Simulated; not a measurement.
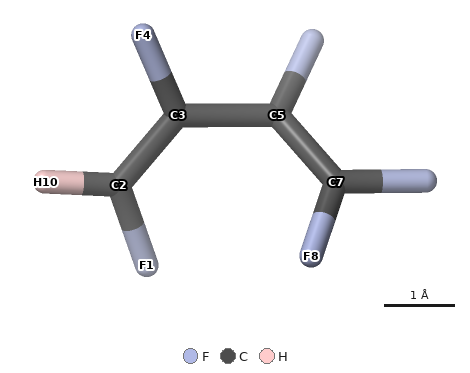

The input geometry (stick view, seen on its broad side; atoms are numbered from 1 in the order of the input). Bond lengths as drawn: C–C 1.33 to 1.45 Å, C–F 1.30 to 1.34 Å and C–H 1.08 Å.

**Single-point calculation, with input and output: C4HF5**

The run: single-point calculation of C4HF5. Method and program: RKS r2SCAN0-D4/def2-TZVPP.

The geometry comes from this level: PBE0-D4/def2-TZVP.

What the program printed:
```
Functional definition: r2SCAN0
  name "r2SCAN0"
  cite "Bursch, Neugebauer, Ehlert & Grimme, J. Chem. Phys. 156, 134105 (2022) doi:10.1063/5.0086040"
  cite "Furness, Kaplan, Ning, Perdew & Sun, J. Phys. Chem. Lett. 11, 8208 (2020) doi:10.1021/acs.jpclett.0c02405"
  cite "Furness, Kaplan, Ning, Perdew & Sun, J. Phys. Chem. Lett. 11, 9248 (2020) doi:10.1021/acs.jpclett.0c03077"
  parent r2scan
  parameter a = 0.25
  parameter k0 = 0.174
  parameter k1 = 0.065
  parameter a1 = 4.9479
  exchange = (1 - a)*r2scan_x(k0 = k0, k1 = k1, a1 = a1) + a*exact_x
  correlation = r2scan_c
1559 factors; their error is unknown
mean field evaluation 1: about -17740.3712 eV, gradient 4.2e1 eV
mean field evaluation 2: about -17740.5164 eV, gradient 3.9e1 eV
mean field evaluation 4: about -17743.2631 eV, gradient 2.4e0 eV
mean field evaluation 8: about -17743.2782 eV, gradient 7.5e-2 eV
mean field evaluation 16: about -17743.3396 eV, gradient 2.1e-4 eV
mean field -17743.33958252 eV, -652.0557027900 hartree, gradient 7.3e-5 eV, S^2 0.000000; 0 other end points of the search recorded, 0 dependent functions left out
reference -17743.33958923 eV, -652.0557030365 hartree; 35, 35 occupied and 258, 258 virtual orbitals, 1559 factors
Total energy: -17743.40680057 eV, -652.0581730079 hartree
```

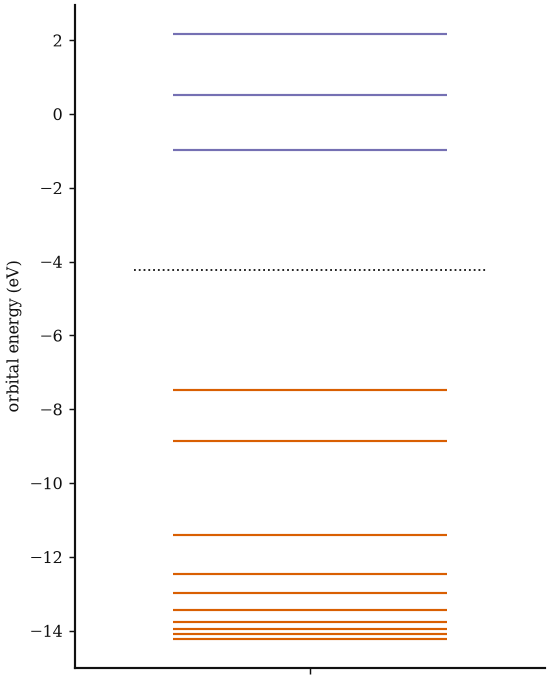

Orbital energies near the frontier; the dotted line parts filled from empty levels, and levels within 0.02 eV of each other stand side by side. Highest filled −7.49 eV, lowest empty −0.97 eV, 6.52 eV apart.

This output came from the following input.

Input file:
```yaml
crystal:
  periodic: [false, false, false]
  atoms:
    - {symbol: F, position_ang: [0.388236, 1.998672, 0.420976]}
    - {symbol: C, position_ang: [-0.216573, 1.495195, -0.647950]}
    - {symbol: C, position_ang: [-0.565953, 0.216497, -0.711126]}
    - {symbol: F, position_ang: [-1.226017, -0.203957, -1.800337]}
    - {symbol: C, position_ang: [-0.324201, -0.810209, 0.280063]}
    - {symbol: F, position_ang: [-1.368015, -1.586527, 0.595422]}
    - {symbol: C, position_ang: [0.838170, -1.037665, 0.882817]}
    - {symbol: F, position_ang: [1.937668, -0.384713, 0.624370]}
    - {symbol: F, position_ang: [1.009966, -1.941624, 1.807020]}
    - {symbol: H, position_ang: [-0.390081, 2.203033, -1.448354]}
basis:
  gaussian: {orbitals: def2-TZVPP}
hamiltonian: {xc: {name: r2SCAN0}, dispersion: d4}
output: {orbitals: {seedname: orbitals}}
```

Run as:
```bash
dft run in.yaml --threads 4 --pin off --events-out ev --progress --plain --max-ram 11315MiB
```

Results in brief:

```tsv
quantity	value
outcome	converged
total energy	−17743.4068 eV
mean-field energy	−17743.3396 eV
dispersion energy	−0.0672 eV
SCF solution under orbital rotations	stable
HOMO	−7.49 eV
LUMO	−0.97 eV
hardware	4 threads of Arm Neoverse V1, 23 GiB of memory available, shared host
wall time	7.5 s (CPU time 28 s)
peak memory	0.91 GiB
```
